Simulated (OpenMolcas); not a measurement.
# Te: CASSCF and CASPT2 terms and fine-structure levels

Wanted: the level scheme of Te from active-space wave functions, then second-order correlation under several settings.

The numbers are computed with OpenMolcas 26.06 (state-averaged CASSCF and CASPT2, spin-orbit coupling by RASSI with atomic mean-field integrals), except any that are marked as measured or tabulated.

**1. The system**

```
Species                           : Te (tellurium, Z = 52, 52 electrons)
Basis                             : ANO-RCC-VTZP [7s6p4d2f1g], 68 functions
Scalar Hamiltonian                : X2C, point nucleus
Inactive shells                   : 1s 2s 2p 3s 3p 3d 4s 4p 4d
Active space                      : 6 electrons in 8 orbitals (5s 5p 6s 6p)
Some configurations of this space : 5p6, 5s 5p5, 5s2 5p4
Orbitals                          : optimised for the highest spin of each parity, averaged over the low roots
```

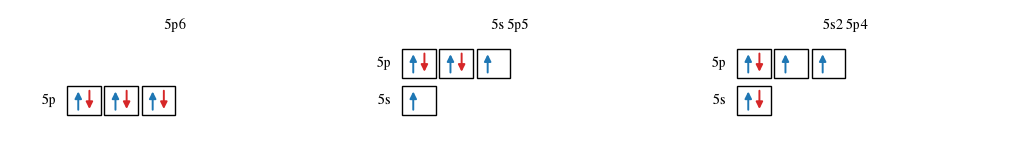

Occupation of the outer shells (arrows by Hund's rule).

The work runs as a chain of OpenMolcas steps in one folder; each step below is one input file. Labels, J, g values, rates, χT and fits are worked out afterwards by a script from the matrices that RASSI stores.

**2. GATEWAY and SEWARD: basis and integrals**

a.inp

```
&GATEWAY
Coord
1

Te 0.0 0.0 0.0
Basis=ANO-RCC-VTZP
Group=XYZ
NoMove
AngMom=0.0 0.0 0.0
AMFI
RX2C
&SEWARD
```

Launch:

```console
$ OMP_NUM_THREADS=1 MOLCAS_MEM=2252 MOLCAS_PROJECT=a pymolcas a.inp > a.log
```

Output:

```text
Basis set label: TE.ANO-RCC...7S6P4D2F1G.

      Electronic valence basis set:
      ------------------
      Associated Effective Charge  52.000000 au
      Associated Actual Charge     52.000000 au
      Nuclear Model: Point charge

      Shell  nPrim  nBasis  Cartesian Spherical Contaminant
         s      22       7        X
         p      19       6        X
         d      13       4                 X
         f       5       2                 X
         g       3       1                 X
RX2C
                  Relativistic X2C integrals
                  Atomic mean-field integrals
```

**3. Start orbitals from a smaller active space**

a.inp

```
&RASSCF
FileOrb=start.orb
Symmetry=1
Spin=3
nActEl=6 0 0
Inactive=14 9
Ras2=1 3
CIRoot=3 3 1
SDav=3
CIMx=300
Iter=120 100
PrWF=0.3
OrbListing=Nothing
MaxOrb=0
Atom
>>> COPY $Project.JobIph JOBPRE
```

Launch:

```console
$ OMP_NUM_THREADS=1 MOLCAS_MEM=2252 MOLCAS_PROJECT=a pymolcas a.inp > a.log
```

Its output is not shown; its orbitals start the next step.

**4. CASSCF: triplets of even parity, 3 roots**

a.inp

```
&RASSCF
FileOrb=start.orb
Symmetry=1
Spin=3
nActEl=6 0 0
Inactive=14 9
Ras2=2 6
CIRoot=3 3 1
SDav=744
CIMx=300
Iter=120 100
PrWF=0.3
OrbListing=Nothing
MaxOrb=0
Atom
>>> COPY $Project.JobIph JOB001
```

Output (excerpt; [...] marks lines left out):

```text
[...]
      Number of active orbitals                  8
[...]
      Spin quantum number                      1.0
[...]
      Active orbitals                            2   6
[...]
      Number of CSFs                           744
      Number of root(s) required                 3
[...]
      Convergence after  9 iterations
[...]
      Natural orbitals and occupation numbers for root  1
      sym 1:   1.992757   0.004200
      sym 2:   0.998292   0.998292   1.993153   0.003238   0.003238   0.006832
      Natural orbitals and occupation numbers for root  2
      sym 1:   1.992757   0.004200
      sym 2:   1.993153   0.998292   0.998292   0.003238   0.006832   0.003238
      Natural orbitals and occupation numbers for root  3
      sym 1:   1.992757   0.004200
      sym 2:   0.998292   1.993153   0.998292   0.006832   0.003238   0.003238
::    RASSCF root number  1 Total energy:  -6790.86025620
::    RASSCF root number  2 Total energy:  -6790.86025620
::    RASSCF root number  3 Total energy:  -6790.86025620
```

**5. Reference wave functions, singlets of even parity, 19 roots**

a.inp

```
&RASSCF
FileOrb=start.orb
Symmetry=1
Spin=1
nActEl=6 0 0
Inactive=14 9
Ras2=2 6
CIRoot=19 19 1
SDav=616
CIMx=300
Iter=120 100
PrWF=0.3
OrbListing=Nothing
MaxOrb=0
Atom
CIOnly
>>> COPY $Project.JobIph JOB002
```

Output (excerpt; [...] marks lines left out):

```text
[...]
      Number of active orbitals                  8
[...]
      Spin quantum number                      0.0
[...]
      Active orbitals                            2   6
[...]
      Number of CSFs                           616
      Number of root(s) required                19
[...]
      Natural orbitals and occupation numbers for root  1
      sym 1:   1.992575   0.004017
      sym 2:   1.954407   1.211268   0.823283   0.004499   0.006514   0.003436
      Natural orbitals and occupation numbers for root  2
      sym 1:   1.992575   0.004017
      sym 2:   1.572295   0.673352   1.743318   0.003020   0.005480   0.005943
      Natural orbitals and occupation numbers for root  3
      sym 1:   1.992575   0.004017
      sym 2:   0.975788   1.992856   1.020313   0.006618   0.003856   0.003978
::    RASSCF root number  1 Total energy:  -6790.81787317
::    RASSCF root number  2 Total energy:  -6790.81787317
[...]
::    RASSCF root number 16 Total energy:  -6790.20988824
::    RASSCF root number 17 Total energy:  -6790.16535037
::    RASSCF root number 18 Total energy:  -6790.16535037
::    RASSCF root number 19 Total energy:  -6790.16535037
```

CIOnly: the orbitals of an earlier block are kept, and only the CI is solved.

**6. State interaction with spin-orbit coupling**

a.inp

```
&RASSI
NrOfJobIphs=2 3 6
1 2 3
1 2 3 4 5 6
IphNames
JOB001
JOB002
EJob
SpinOrbit
DIPRint=1.0
SOCoupling=1000.0
Subsets=2
MEES
Property=10
'ANGMOM' 1 'ANGMOM' 2 'ANGMOM' 3 'MLTPL  1' 1 'MLTPL  1' 2 'MLTPL  1' 3
'AMFI' 1 'AMFI' 2 'AMFI' 3 'MLTPL  2' 6
SOProperty=3
'ANGMOM' 1 'ANGMOM' 2 'ANGMOM' 3
```

Output (excerpt; [...] marks lines left out):

```text
SPIN-FREE ENERGIES:
  (Shifted by EMIN (a.u.) =      -6790.8602562036)
 SF State       Relative EMIN(au)   Rel lowest level(eV)    D:o, cm**(-1)      L_eff
     1             0.0000000000        0.0000000000              0.0000         1.0
     2             0.0000000000        0.0000000000              0.0000         1.0
     3             0.0000000000        0.0000000000              0.0000         1.0
     4             0.0423830309        1.1533010254           9302.0001         2.0
     5             0.0423830309        1.1533010254           9302.0001         2.0
     6             0.0423830309        1.1533010254           9302.0001         2.0
     7             0.0423830309        1.1533010254           9302.0001         2.0
     8             0.0423830309        1.1533010254           9302.0001         2.0
     9             0.0811833830        2.2091123906          17817.6930         0.0
     Dipole printing threshold changed to   1.00000000E+00
Eigenvalues of complex Hamiltonian:
   -----------------------------------
  (Shifted by EMIN (a.u.) =      -6790.8602562036)
 SO State       Relative EMIN(au)   Rel lowest level(eV)    D:o, cm**(-1)     J-value
     1            -0.0105482874        0.0000000000              0.0000         1.3
     2            -0.0105482874        0.0000000000              0.0000         1.7
     3            -0.0105482874        0.0000000000              0.0000         1.7
     4            -0.0105482874        0.0000000000              0.0000         1.9
     5            -0.0105482874        0.0000000000              0.0000         1.3
     6             0.0080063886        0.5048984543           4072.2807         0.9
     7             0.0080063886        0.5048984543           4072.2807         0.7
     8             0.0080063886        0.5048984543           4072.2807         0.7
     9             0.0087227346        0.5243912241           4229.5005         0.0
    10             0.0449249298        1.5095031397          12174.9639         1.7
    11             0.0449249298        1.5095031397          12174.9639         1.5
[...]
```

Time for these steps: 20 s (1 thread, shared host).

Spin-free terms, from the roots grouped by L:

| configuration | term | E (cm-1) |
| --- | --- | --- |
| 5s2 5p4 | 3P | 0.0 |
| 5s2 5p4 | 1D | 9302 |
| 5s2 5p4 | 1S | 17818 |

Fine-structure levels, from the RASSI matrices grouped by J:

```csv
Configuration,Term,J,E (cm-1),g,Leading %
5s2 5p4,3P,2,0.0,1.478,95
5s2 5p4,3P,1,4072,1.501,100
5s2 5p4,3P,0,4230,,91
5s2 5p4,1D,2,12175,1.023,95
5s2 5p4,1S,0,21733,,91
```

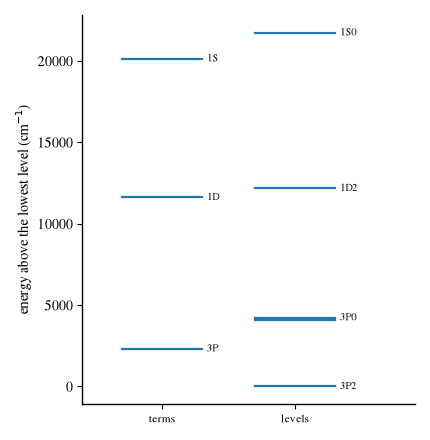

Terms (left) and the levels that spin-orbit coupling splits them into (right).

The strongest lines between these levels (CASSCF energies, vacuum wavelengths; moments from the reference wave functions; branching within the model space):

```
      upper        lower  type  λ (nm)   A (s-1)  branching %
5s2 5p4 1S0  5s2 5p4 3P2    E2   460.1  1.53e-01          0.5
5s2 5p4 1S0  5s2 5p4 3P1    M1   566.2  2.73e+01         96.2
5s2 5p4 1D2  5s2 5p4 3P2    M1   821.4  3.21e+00         87.5
5s2 5p4 1D2  5s2 5p4 3P2    E2   821.4  1.21e-01          3.3
5s2 5p4 1S0  5s2 5p4 1D2    E2    1046  9.28e-01          3.3
5s2 5p4 1D2  5s2 5p4 3P1    M1    1234  3.30e-01          9.0
5s2 5p4 1D2  5s2 5p4 3P1    E2    1234  2.44e-03          0.1
5s2 5p4 1D2  5s2 5p4 3P0    E2    1259  2.83e-03          0.1
5s2 5p4 3P0  5s2 5p4 3P2    E2    2364  5.11e-03         96.4
5s2 5p4 3P1  5s2 5p4 3P2    M1    2456  1.46e+00         99.8
5s2 5p4 3P1  5s2 5p4 3P2    E2    2456  2.72e-03          0.2
5s2 5p4 3P0  5s2 5p4 3P1    M1   63610  1.91e-04          3.6
```

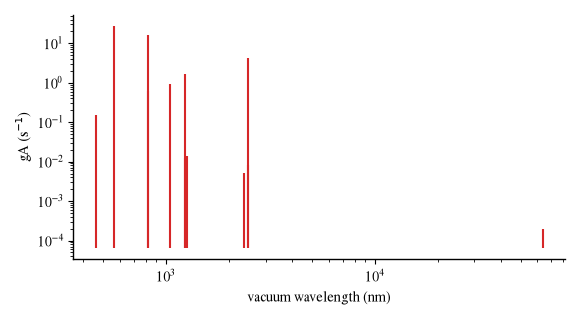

The lines as sticks of height gA, A times the degeneracy of the upper level: electric dipole blue, forbidden lines red.

**7. CASPT2: IPEA 0.35, imaginary shift 0.5 (closed shells correlated: 4s 4p 4d)**

a.inp

```
>>> COPY JOB001 $Project.JobIph
&CASPT2
Multistate=3 1 2 3
NoMult
Frozen=8 6
IPEA=0.35
Imaginary=0.5
MaxIter=60
WThr=0.0 0.3 0.05
PrWF=0.5
NoMix
>>> COPY JOB002 $Project.JobIph
&CASPT2
Multistate=6 1 2 3 4 5 6
NoMult
Frozen=8 6
IPEA=0.35
Imaginary=0.5
MaxIter=60
WThr=0.0 0.3 0.05
PrWF=0.5
NoMix
```

Output:

```text
Orbital specifications:
      -----------------------

      Symmetry species                           1   2
                                                ag  au
      Frozen orbitals                            8   6
      Inactive orbitals                          6   3
      Active orbitals                            2   6
      Secondary orbitals                        20  17
      Deleted orbitals                           0   0
      Number of basis functions                 36  32
Type of calculation                        SS-CASPT2
      Fock operator                              state-specific
      IPEA shift                                 0.35
      Real shift                                 0.00
      Imaginary shift                            0.50
      The input orbitals will be transformed to quasi-canonical
Reference energy:       -6790.8602562036
      E2 (Non-variational):      -0.6771079985
      Shift correction:          -0.0078161037
      E2 (Variational):          -0.6849241022
      Total energy:           -6791.5451803058
      Residual norm:              0.0000001443
      Reference weight:           0.90255
      Contributions to the CASPT2 correlation energy
      Active & Virtual Only:         -0.0699431065
      One Inactive Excited:          -0.1409271602
      Two Inactive Excited:          -0.4662377318
Reference energy:       -6790.8602562035
      E2 (Non-variational):      -0.6771064013
      Shift correction:          -0.0078151672
      E2 (Variational):          -0.6849215685
      Total energy:           -6791.5451777720
      Residual norm:              0.0000001443
      Reference weight:           0.90255
      Contributions to the CASPT2 correlation energy
      Active & Virtual Only:         -0.0699413058
      One Inactive Excited:          -0.1409273654
      Two Inactive Excited:          -0.4662377301
::    CASPT2 Root  1     Total energy:  -6791.54518031
::    CASPT2 Root  2     Total energy:  -6791.54517777
::    CASPT2 Root  3     Total energy:  -6791.54517675
Orbital specifications:
      -----------------------

      Symmetry species                           1   2
                                                ag  au
      Frozen orbitals                            8   6
      Inactive orbitals                          6   3
      Active orbitals                            2   6
      Secondary orbitals                        20  17
      Deleted orbitals                           0   0
      Number of basis functions                 36  32
Type of calculation                        SS-CASPT2
      Fock operator                              state-specific
      IPEA shift                                 0.35
      Real shift                                 0.00
      Imaginary shift                            0.50
      The input orbitals will be transformed to quasi-canonical
Reference energy:       -6790.8178731726
      E2 (Non-variational):      -0.6836781435
      Shift correction:          -0.0088213216
      E2 (Variational):          -0.6924994651
      Total energy:           -6791.5103726377
      Residual norm:              0.0000001571
      Reference weight:           0.89885
      Contributions to the CASPT2 correlation energy
      Active & Virtual Only:         -0.0760708332
      One Inactive Excited:          -0.1412628522
      Two Inactive Excited:          -0.4663444581
Reference energy:       -6790.8178731726
      E2 (Non-variational):      -0.6834079558
      Shift correction:          -0.0087702936
      E2 (Variational):          -0.6921782494
      Total energy:           -6791.5100514220
      Residual norm:              0.0000001520
      Reference weight:           0.89906
      Contributions to the CASPT2 correlation energy
      Active & Virtual Only:         -0.0758142111
      One Inactive Excited:          -0.1412501466
      Two Inactive Excited:          -0.4663435981
::    CASPT2 Root  1     Total energy:  -6791.51037264
::    CASPT2 Root  2     Total energy:  -6791.51005142
::    CASPT2 Root  3     Total energy:  -6791.51041407
::    CASPT2 Root  4     Total energy:  -6791.51011302
::    CASPT2 Root  5     Total energy:  -6791.51040632
::    CASPT2 Root  6     Total energy:  -6791.45395737
```

This run took 6.4 s in all on 1 thread, shared host.

SS-CASPT2: lowest energy less the reference's lowest, -0.6849 hartree; reference weights 0.899 to 0.906.

The roots that group into whole terms:

| configuration | term | E (cm-1) | spread (cm-1) |
| --- | --- | --- | --- |
| 5s2 5p4 | 3P | 0.0 | 1 |
| 5s2 5p4 | 1D | 7660 | 80 |
| 5s2 5p4 | 1S | 20020 | 0 |

Levels with spin-orbit coupling, from the RASSI matrix with the averaged CASPT2 term energies on its diagonal:

```
Configuration  Term  J  E (cm-1)  Leading %  Second
      5s2 5p4    3P  2       0.0         94    6 1D
      5s2 5p4    3P  1      4160        100        
      5s2 5p4    3P  0      4500         93    7 1S
      5s2 5p4    1D  2     10710         94    6 3P
      5s2 5p4    1S  0     23840         93    7 3P
```

**8. CASPT2: IPEA 0.2, imaginary shift 0.25 (closed shells correlated: 4d)**

a.inp

```
>>> COPY JOB001 $Project.JobIph
&CASPT2
Multistate=3 1 2 3
Frozen=9 9
IPEA=0.2
Imaginary=0.25
MaxIter=60
WThr=0.0 0.3 0.05
PrWF=0.5
NoMix
>>> COPY JOB002 $Project.JobIph
&CASPT2
Multistate=6 1 2 3 4 5 6
Frozen=9 9
IPEA=0.2
Imaginary=0.25
MaxIter=60
WThr=0.0 0.3 0.05
PrWF=0.5
NoMix
```

Output:

```text
Orbital specifications:
      -----------------------

      Symmetry species                           1   2
                                                ag  au
      Frozen orbitals                            9   9
      Inactive orbitals                          5   0
      Active orbitals                            2   6
      Secondary orbitals                        20  17
      Deleted orbitals                           0   0
      Number of basis functions                 36  32
Type of calculation                        MS-CASPT2
      Fock operator                              state-specific
      IPEA shift                                 0.20
      Real shift                                 0.00
      Imaginary shift                            0.25
      The input orbitals will be transformed to quasi-canonical
Reference energy:       -6790.8602562036
      E2 (Non-variational):      -0.5252851880
      Shift correction:          -0.0022672168
      E2 (Variational):          -0.5275524048
      Total energy:           -6791.3878086083
      Residual norm:              0.0000001392
      Reference weight:           0.90609
      Contributions to the CASPT2 correlation energy
      Active & Virtual Only:         -0.0760265599
      One Inactive Excited:          -0.1291236899
      Two Inactive Excited:          -0.3201349381
Reference energy:       -6790.8602562035
      E2 (Non-variational):      -0.5252826273
      Shift correction:          -0.0022668507
      E2 (Variational):          -0.5275494780
      Total energy:           -6791.3878056815
      Residual norm:              0.0000001392
      Reference weight:           0.90609
      Contributions to the CASPT2 correlation energy
      Active & Virtual Only:         -0.0760238772
      One Inactive Excited:          -0.1291238117
      Two Inactive Excited:          -0.3201349384
::    CASPT2 Root  1     Total energy:  -6791.38780861
::    CASPT2 Root  2     Total energy:  -6791.38780568
::    CASPT2 Root  3     Total energy:  -6791.38780458
::    MS-CASPT2 Root  1     Total energy:  -6791.38780861
::    MS-CASPT2 Root  2     Total energy:  -6791.38780568
::    MS-CASPT2 Root  3     Total energy:  -6791.38780458
Orbital specifications:
      -----------------------

      Symmetry species                           1   2
                                                ag  au
      Frozen orbitals                            9   9
      Inactive orbitals                          5   0
      Active orbitals                            2   6
      Secondary orbitals                        20  17
      Deleted orbitals                           0   0
      Number of basis functions                 36  32
Type of calculation                        MS-CASPT2
      Fock operator                              state-specific
      IPEA shift                                 0.20
      Real shift                                 0.00
      Imaginary shift                            0.25
      The input orbitals will be transformed to quasi-canonical
Reference energy:       -6790.8178731726
      E2 (Non-variational):      -0.5319626026
      Shift correction:          -0.0025713454
      E2 (Variational):          -0.5345339480
      Total energy:           -6791.3524071206
      Residual norm:              0.0000001536
      Reference weight:           0.90161
      Contributions to the CASPT2 correlation energy
      Active & Virtual Only:         -0.0827297535
      One Inactive Excited:          -0.1290893759
      Two Inactive Excited:          -0.3201434731
Reference energy:       -6790.8178731726
      E2 (Non-variational):      -0.5317790567
      Shift correction:          -0.0025569663
      E2 (Variational):          -0.5343360230
      Total energy:           -6791.3522091957
      Residual norm:              0.0000001453
      Reference weight:           0.90180
      Contributions to the CASPT2 correlation energy
      Active & Virtual Only:         -0.0825499545
      One Inactive Excited:          -0.1290857940
      Two Inactive Excited:          -0.3201433082
::    CASPT2 Root  1     Total energy:  -6791.35240712
::    CASPT2 Root  2     Total energy:  -6791.35220920
::    CASPT2 Root  3     Total energy:  -6791.35246771
::    CASPT2 Root  4     Total energy:  -6791.35224504
::    CASPT2 Root  5     Total energy:  -6791.35243123
::    CASPT2 Root  6     Total energy:  -6791.29533160
::    MS-CASPT2 Root  1     Total energy:  -6791.35281659
::    MS-CASPT2 Root  2     Total energy:  -6791.35252965
::    MS-CASPT2 Root  3     Total energy:  -6791.35241700
::    MS-CASPT2 Root  4     Total energy:  -6791.35215142
::    MS-CASPT2 Root  5     Total energy:  -6791.35199954
::    MS-CASPT2 Root  6     Total energy:  -6791.29517769
```

This run took 5.3 s in all on 1 thread, shared host.

SS-CASPT2: lowest energy less the reference's lowest, -0.5276 hartree; reference weights 0.902 to 0.911. These are the single-state energies of the run (the lines without MS-).

Fine-structure levels, from the RASSI matrix with the averaged CASPT2 term energies on its diagonal:

```csv
Configuration,Term,J,E (cm-1),g,Leading %,Second
5s2 5p4,3P,2,0.0,1.472,94,6 1D
5s2 5p4,3P,1,4150,1.501,100,
5s2 5p4,3P,0,4510,,93,7 1S
5s2 5p4,1D,2,10810,1.030,94,6 3P
5s2 5p4,1S,0,24090,,93,7 3P
```

[end of part 1 of 2]
